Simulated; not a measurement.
**Single-point calculation of Ge**

System: Ge (P-1, 8 atoms in the cell).
Method: DFT PBE, scalar-relativistic, plane waves, PAW, PAW set soft_1, no spin polarisation.

The structure derives from a Materials Project entry. Figures and captions count atoms from 1; the log counts them from 0 in places.

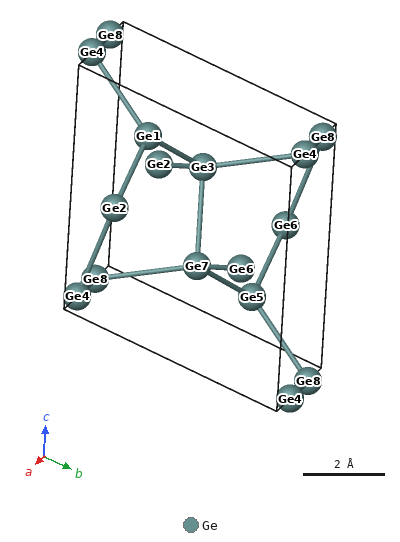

*The structure as given in the input (ball-and-stick view of the cell of the calculation, set on other vectors, seen slightly off an axis; atoms are numbered from 1 in the order of the input).*

Near neighbours in the crystal (not all of them lie inside the picture): Ge has 4 Ge at 2.41 to 2.60 Å.

Input file
```yaml
crystal:
  lattice:
    - [-3.5767306761, 3.435546261, 3.4826665596]
    - [3.4824900791, -3.6236744942, 3.5765541956]
    - [3.5767306761, 3.6236744942, -3.6707947927]
  atoms:
    - { symbol: Ge, position: [0.5, 0.0, 0.7973159225] }
    - { symbol: Ge, position: [0.7973159225, 0.5, 0.0] }
    - { symbol: Ge, position: [0.0, 0.7973159225, 0.5] }
    - { symbol: Ge, position: [0.7026840775, 0.7026840775, 0.7026840775] }
    - { symbol: Ge, position: [0.5, 0.0, 0.2026840775] }
    - { symbol: Ge, position: [0.2026840775, 0.5, 0.0] }
    - { symbol: Ge, position: [0.0, 0.2026840775, 0.5] }
    - { symbol: Ge, position: [0.2973159225, 0.2973159225, 0.2973159225] }
basis:
  ecutwfc: 420
kpoints:
  mp_grid: { grid: [8, 8, 8] }
hamiltonian:
  xc: pbe
  pseudopotentials: { kind: paw, paw: { folder: soft_1 } }
scf:
  occupations: { method: gaussian, width: 0.15 }
output:
  forces: true
  stress: true
  eigenvalues: true
  write_density: true
  write_potential: true
  elf: true
  volumetric_format: npy
```

Run on 4 threads of Arm Neoverse N1, 98 GiB of memory available, shared host.

Command:
```bash
dft run input.yaml --threads 4 --pin off --max-ram 8192MiB --backend cpu --events-out ev --progress --plain --runs-dir out
```

Log
```
Engine: dft, aarch64-unknown-linux-gnu
Pseudopotentials: kind: paw
Pseudopotential: Ge, paw, valence charge 14, recommended cutoff 420 eV (normal), [file]
Functional definition: PBE
  parameter kappa = 0.804
  parameter beta = 0.06672455060314922
  exchange = pbe_x(kappa = kappa, mu = beta*pi^2/3)
  correlation = pbe_c(beta = beta)
Crystal: 8 atoms, lattice volume = 175.733 Å³
Basis set: ecut = 420 eV, 3439 PW (Γ), exchange–correlation on 90×90×90 points (8 copies of the dense FFT grid, shifted against one another)
Bands: 68, of which v1, the nominal top of the filled ones, is band 56 counted from 1 (55 counted from 0)
Symmetry: 2 space group operations
Space group: P-1 (ITA 2), of the structure as read, at distance tolerance 5.6e-5 Å
k-points: 260 of 512
Non-local potential: Ge, projectors of the file, l = 0: 2, l = 1: 2, l = 2: 3, l = 3: 1
PAW form: soft (Blöchl's): semilocal exchange-correlation on the pseudo side does not see the compensation charge
PAW one-centre angular grid: Ge, 590 points (default); XC on 64 Gauss nodes
Initial density: superposition of atomic densities (chi_scale 0.1, normalization cell)
Initial wavefunctions: pseudopotential atomic-orbital guess
Functional: x = pbe(κ = 0.804, μ = 0.2195149727645171), c = pbe(β = 0.06672455060314922)
SCF iter   1: F=—  HF=-34358.768631 eV  |F-HF|=—  |Δ(HF+E_count)|=         —  Δρ=3.12e-2  dr2=1.29e0  ethr=3.10e-3  ⟨swp⟩=5.9  Hψ=63010  notcnv=0
preconditioner: auto → Kerker (q_TF=auto, 2.531 Å⁻¹)  [metal: Δε(μ)=0.020 eV  Ē_g=22.188 eV  σ=0.150 eV  W_gap=0.08  n_scr=50 (ndim 8)  ℏωp=29.6 eV  f_vac=0.000  D(μ)=1.23/eV (n_scr^D=0)]
SCF iter   2: F=—  HF=-34358.740392 eV  |F-HF|=—  |Δ(HF+E_count)|=   2.82e-2  Δρ=2.02e-2  dr2=5.99e-1  ethr=1.15e-3  ⟨swp⟩=1.0  Hψ=20543  notcnv=0  defer=18
SCF iter   3: F=—  HF=-34358.689991 eV  |F-HF|=—  |Δ(HF+E_count)|=   5.04e-2  Δρ=2.75e-3  dr2=1.91e-2  ethr=5.35e-4  ⟨swp⟩=2.0  Hψ=20619  notcnv=0  defer=18
SCF iter   4: F=—  HF=-34358.691849 eV  |F-HF|=—  |Δ(HF+E_count)|=   1.86e-3  Δρ=1.56e-3  dr2=6.17e-3  ethr=1.71e-5  ⟨swp⟩=2.0  Hψ=29121  notcnv=0  defer=21
SCF iter   5: F=—  HF=-34358.692113 eV  |F-HF|=—  |Δ(HF+E_count)|=   2.65e-4  Δρ=4.47e-4  dr2=3.45e-4  ethr=5.51e-6  ⟨swp⟩=2.0  Hψ=31154  notcnv=0  defer=21
SCF iter   6: F=—  HF=-34358.692293 eV  |F-HF|=—  |Δ(HF+E_count)|=   1.80e-4  Δρ=1.31e-4  dr2=2.57e-5  ethr=3.08e-7  ⟨swp⟩=2.0  Hψ=31168  notcnv=0  defer=21
SCF iter   7: F=—  HF=-34358.692334 eV  |F-HF|=—  |Δ(HF+E_count)|=   4.14e-5  Δρ=3.92e-5  dr2=3.19e-6  ethr=2.29e-8  ⟨swp⟩=2.0  Hψ=31530  notcnv=0  defer=360
SCF iter   8: F=—  HF=-34358.692332 eV  |F-HF|=—  |Δ(HF+E_count)|=   2.16e-6  Δρ=1.92e-5  dr2=1.24e-6  ethr=2.85e-9  ⟨swp⟩=2.0  Hψ=31159  notcnv=0  defer=367
SCF iter   9: F=—  HF=-34358.692333 eV  |F-HF|=—  |Δ(HF+E_count)|=   2.16e-7  Δρ=8.00e-6  dr2=3.21e-7  ethr=1.11e-9  ⟨swp⟩=2.0  Hψ=30634  notcnv=0  defer=380
SCF iter  10: F=-34358.692333 eV  HF=-34358.692333 eV  |F-HF|=1.01e-8  |Δ(HF+E_count)|=   2.67e-8  Δρ=3.17e-6  dr2=3.64e-8  ethr=8.93e-11  ⟨swp⟩=13.1  Hψ=114614  notcnv=0
SCF 1 converged in 10 iterations: F = -34358.692333 eV  dr2 = 3.64e-8
  greatest PAW one-centre occupation: 0.998 electrons in one spin orbital (limit 2), on the Ge atom at site 7 (counted from 0), in its partial waves of l = 2
```

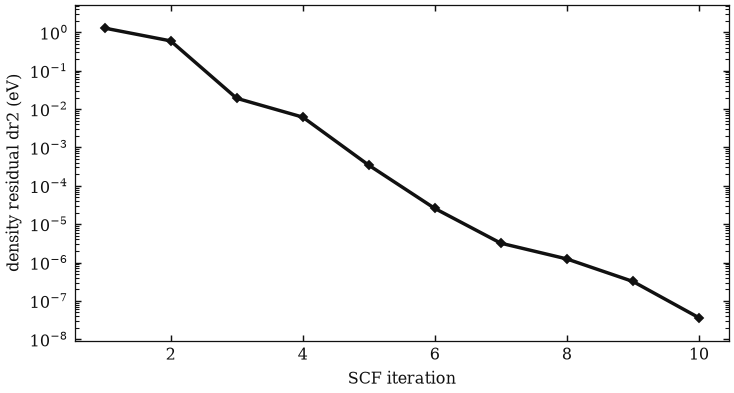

*Convergence of the self-consistent field: density residual dr2 against the SCF iteration.*

The residual falls at every step.

```
SCF converged after 10 iterations
Free energy (F): -34358.692333 eV
Harris-Foulkes:  -34358.692333 eV  (|F-HF|=1.01e-8)
Internal energy: -34358.676683 eV  (E = F + TS)
E sigma→0 (E₀):  -34358.684508 eV
Entropy (-TS):   -0.015650 eV (-1.956 meV/atom)
Fermi energy:    8.788550 eV
--- Per-component energies (eV) ---
  E_band       = -1155.257662
  E_kinetic    = 736.580901
  E_local      = -17256.913604  (includes V_loc(G=0)·N_el)
  E_nonlocal   = 1733.644420
  E_hartree    = 8232.932787
  E_xc         = -571.616771
  E_vxc        = -518.358274  (∫ρ·V_xc dr)
  E_paw        = -16097.803376  (= ΣΔE_a)
  E_vpaw       = -2316.078952  (= ΣTr[D̂ρ^β])
  E_aug_tail   = 0.000114  (compensation charges beyond the density's cutoff)
  E_ewald      = -11135.501154
  E_smearing   = -0.015650  (= −TS)
  E_closure    = 0.000000  (closes the sum)
  Σ components = -34358.692333   (vs F -34358.692333, Δ=0.00e0)
--- Forces (eV/Å), atoms counted from 1 ---
  atom   1  Ge     0.13135076     0.38531563    -0.18484812
  atom   2  Ge     0.10943264    -0.20657980     0.04515641
  atom   3  Ge     0.08116400    -0.28241821    -0.10061512
  atom   4  Ge     0.23071786     0.37972538     0.29237062
  atom   5  Ge    -0.13135076    -0.38531563     0.18484812
  atom   6  Ge    -0.10943264     0.20657980    -0.04515641
  atom   7  Ge    -0.08116400     0.28241821     0.10061512
  atom   8  Ge    -0.23071786    -0.37972538    -0.29237062
  max |Σ_I F_I| component: 2.78e-17 eV/Å
--- Stress (GPa, compression-positive) ---
        0.114516       0.042932       1.597610
        0.042932       0.378601       3.220925
        1.597610       3.220925       0.379746
  P = ⅓ Tr σ = 0.2910 GPa (2.910 kbar)
--- Band table (eV; the first three rows and the last of 260) ---
  k-point 0: bands = ["-15.9968", "-15.9681", "-15.9546", "-15.9489", "-15.9480", "-15.9457", "-15.9441", "-15.9398", "-15.9124", "-15.9110", "-15.9035", "-15.8654", "-15.8621", "-15.8472", "-15.8364", "-15.8264", "-15.8257", "-15.8145", "-15.8135", "-15.8073", "-15.7847", "-15.7842", "-15.7800", "-15.7763", "-15.7720", "-15.7636", "-15.7532", "-15.7483", "-15.7427", "-15.7378", "-15.7276", "-15.7223", "-15.7218", "-15.7189", "-15.7057", "-15.7012", "-15.6876", "-15.6525", "-15.6478", "-15.6456", "-3.7470", "-0.3461", "-0.0101", "0.2314", "0.4721", "2.0404", "2.0530", "2.0894", "4.5442", "4.5500", "5.4150", "5.4444", "5.4790", "7.5933", "7.6130", "8.0828", "10.2908", "10.3270", "10.3994", "12.1588", "12.4875", "12.8261", "13.0628", "13.4202", "13.7765", "15.2157", "15.3219", "15.5044"]
  k-point 1: bands = ["-15.9957", "-15.9688", "-15.9558", "-15.9491", "-15.9466", "-15.9445", "-15.9418", "-15.9371", "-15.9110", "-15.9091", "-15.9004", "-15.8695", "-15.8638", "-15.8540", "-15.8373", "-15.8317", "-15.8209", "-15.8171", "-15.8113", "-15.8071", "-15.7927", "-15.7867", "-15.7815", "-15.7762", "-15.7697", "-15.7555", "-15.7544", "-15.7491", "-15.7464", "-15.7381", "-15.7244", "-15.7221", "-15.7197", "-15.7164", "-15.7060", "-15.6993", "-15.6861", "-15.6536", "-15.6488", "-15.6461", "-3.6625", "-0.5266", "-0.1254", "0.0344", "0.4769", "1.9657", "2.2191", "2.3425", "4.4339", "4.6776", "5.6457", "5.7664", "5.8483", "7.1863", "7.3675", "7.9360", "10.2274", "10.7064", "10.8420", "11.7716", "11.8442", "12.1822", "13.1888", "13.6176", "13.9426", "14.5842", "14.7094", "15.0354"]
  k-point 2: bands = ["-15.9931", "-15.9704", "-15.9577", "-15.9480", "-15.9427", "-15.9421", "-15.9372", "-15.9290", "-15.9110", "-15.9045", "-15.8917", "-15.8778", "-15.8676", "-15.8612", "-15.8507", "-15.8352", "-15.8261", "-15.8198", "-15.8072", "-15.8042", "-15.7982", "-15.7930", "-15.7841", "-15.7752", "-15.7666", "-15.7594", "-15.7586", "-15.7466", "-15.7408", "-15.7356", "-15.7295", "-15.7212", "-15.7116", "-15.7085", "-15.7056", "-15.6957", "-15.6828", "-15.6561", "-15.6514", "-15.6474", "-3.4108", "-1.0349", "-0.4621", "-0.2567", "0.6621", "1.7247", "2.5558", "2.9212", "4.3692", "5.1017", "5.9598", "6.3828", "6.5654", "6.8024", "6.8540", "7.9711", "9.5452", "10.2125", "11.1993", "11.5690", "11.7198", "12.1174", "12.6705", "12.7593", "13.9543", "14.1671", "14.3394", "15.0669"]
  k-point 259: bands = ["-15.9950", "-15.9711", "-15.9593", "-15.9285", "-15.9275", "-15.9244", "-15.9204", "-15.9199", "-15.9108", "-15.8861", "-15.8829", "-15.8722", "-15.8714", "-15.8712", "-15.8640", "-15.8523", "-15.8401", "-15.8382", "-15.8233", "-15.8220", "-15.8113", "-15.8017", "-15.7911", "-15.7891", "-15.7835", "-15.7718", "-15.7565", "-15.7532", "-15.7510", "-15.7257", "-15.7149", "-15.7040", "-15.7021", "-15.6905", "-15.6794", "-15.6750", "-15.6743", "-15.6703", "-15.6631", "-15.6558", "-1.7336", "-1.7293", "-1.7160", "-0.3071", "-0.1657", "-0.0463", "2.9025", "5.3334", "5.4794", "5.6462", "6.4534", "6.5667", "6.6880", "7.0689", "9.1728", "9.2218", "9.2834", "10.0555", "11.1696", "11.3010", "11.5271", "11.7726", "12.0365", "12.0781", "12.1685", "12.6819", "12.8274", "12.8999"]
```

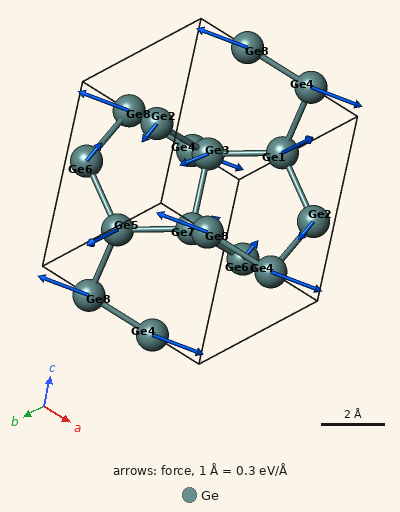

*Forces on the atoms as blue arrows (ball-and-stick view of the cell of the calculation, set on other vectors, seen at an oblique angle; atoms are numbered from 1 in the order of the input).*

The largest act on Ge4, Ge8 (0.53 eV/Å); Ge1, Ge5 (0.45 eV/Å); Ge3, Ge7 (0.31 eV/Å); Ge2, Ge6 (0.24 eV/Å). The geometry is not a stationary point of this energy.

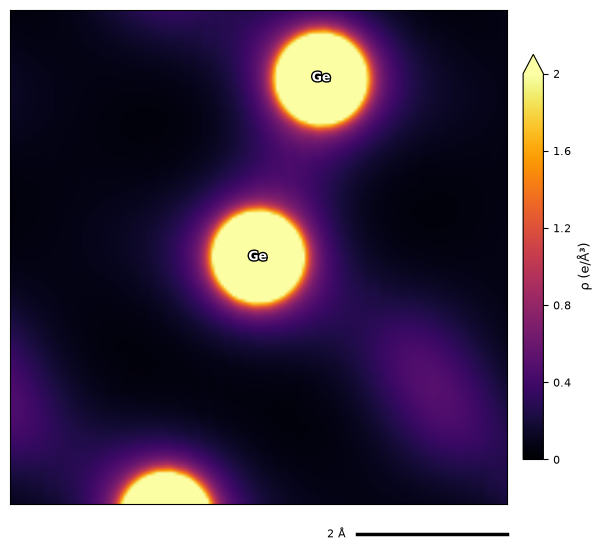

*Valence pseudo-density on the (011̄) plane of the conventional cell.*

Atoms in the plane: Ge. Ge–Ge (2.54 Å): ρ at the midpoint is about 0.45 e/Å³. Away from the nuclei the density in this plane falls to 0.04 e/Å³ at its lowest. The fields are those of the smooth PAW valence density.

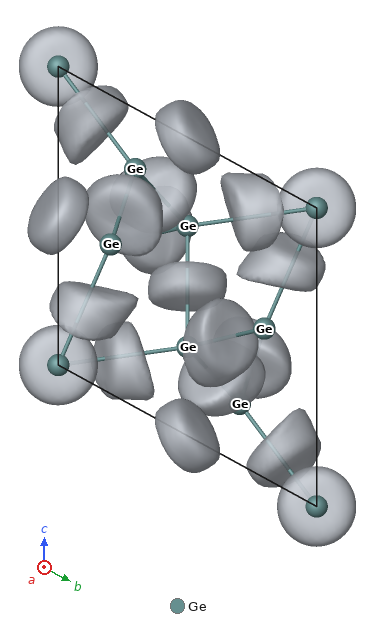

*Isosurface of the electron localisation function at 0.55 (grey), seen along the a axis. Core shells and regions of very low density are left out. Sticks mark near contacts. The outline is the cell set on symmetry axes.*

The ELF exceeds this value in 16 regions between bonded Ge–Ge atoms (shared pairs), counted in one cell of 8 atoms. Along the contacts the grid gives the following. Ge–Ge (2.41 Å): the ELF peaks at about 0.75 between the atoms, as expected for localised, shared-pair bonding. Ge–Ge (2.46 Å): the ELF peaks at about 0.75 between the atoms, which marks a shared electron pair.

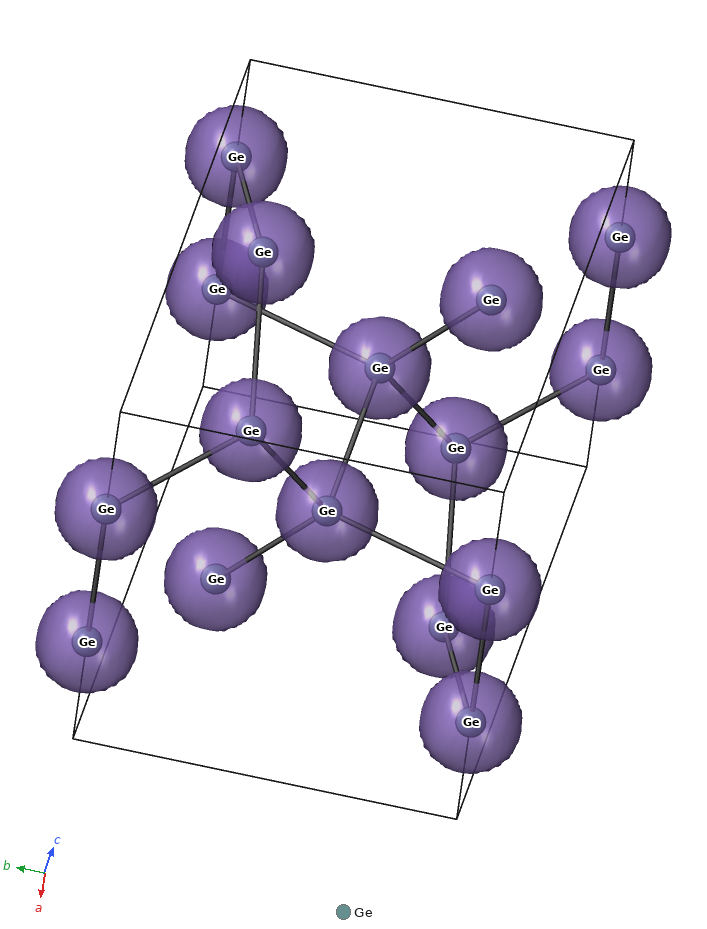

*Isosurface of the valence electron density at 1 e/Å³ (purple), seen at an oblique angle. Sticks mark near contacts. The outline is the cell set on symmetry axes.*

At this value the density breaks into separate islands; it holds about 70 % of the electrons treated as valence (semicore included). It is pinched off along the Ge–Ge (2.41 Å), Ge–Ge (2.46 Å), Ge–Ge (2.50 Å) and Ge–Ge (2.54 Å) contacts. On the grid the lowest density along these lines, outside the cores, is 0.53 e/Å³ (Ge–Ge, 2.41 Å), 0.5 e/Å³ (Ge–Ge, 2.46 Å), 0.48 e/Å³ (Ge–Ge, 2.50 Å) and 0.43 e/Å³ (Ge–Ge, 2.54 Å).

Results in brief

```tsv
quantity	value
outcome	converged
space group (tolerance 0.01 Å)	P-1 (2)
electrons treated	112
free energy	−34358.6923 eV
Fermi energy	8.789 eV
gap on the k-point mesh	none (metallic)
pressure	0.29 GPa
largest force (length of the vector)	0.532 eV/Å
wall time	2 min (CPU time 8 min)
peak memory	2 GiB
```
